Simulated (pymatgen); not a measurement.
# Powder pattern of CuRh₂O₄

CuRh₂O₄, tetragonal, space group I4₁/amd (No. 141), with a = 6.176 Å and c = 7.901 Å. The X-ray powder pattern was calculated from the crystal structure from 0° to 25° for Mo Kα₁ radiation (0.7093 Å) (kinematic theory, neutral, spherical atoms, the atoms at rest). Lines under 0.5 % of the strongest are left out.

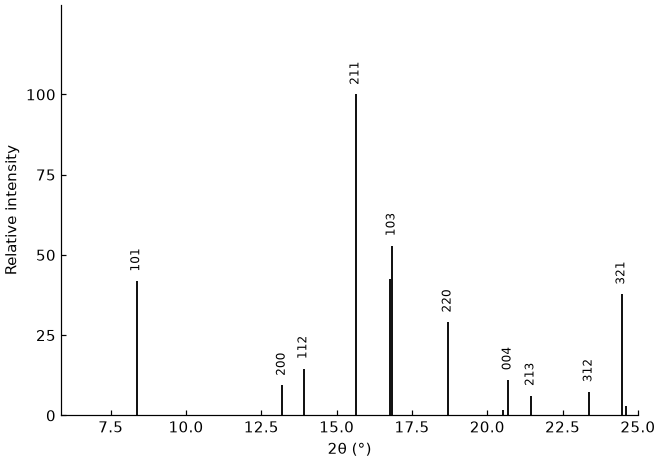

(211) dominates at 2θ = 15.64° (d = 2.607 Å). The next strongest, (103) at 16.84°, reaches 53 % of it. The first line, (101) at 8.36°, comes from the widest-spaced planes that reflect noticeably, 4.866 Å apart. For every line h + k + l is even: the cell is body-centred, and the other reflections cancel. (211) gathers 16 equivalent planes, which helps it to its height in a powder.

The nine strongest lines:

```
2θ (°)  d (Å)  hkl  planes  relative intensity
  8.36  4.866  101       8                  42
 13.19  3.088  200       4                   9
 13.91  2.929  112       8                  15
 15.64  2.607  211      16                 100
 16.77  2.433  202       8                  43
 16.84  2.422  103       8                  53
 18.70  2.183  220       4                  29
 20.69  1.975  004       2                  11
 24.46  1.674  321      16                  38
```

Measured cost: 2.4 s on 1 thread of Intel Xeon Platinum 8375C at 2.90GHz (Ice Lake), shared host (pymatgen, X-ray powder pattern, CuRh2O4).
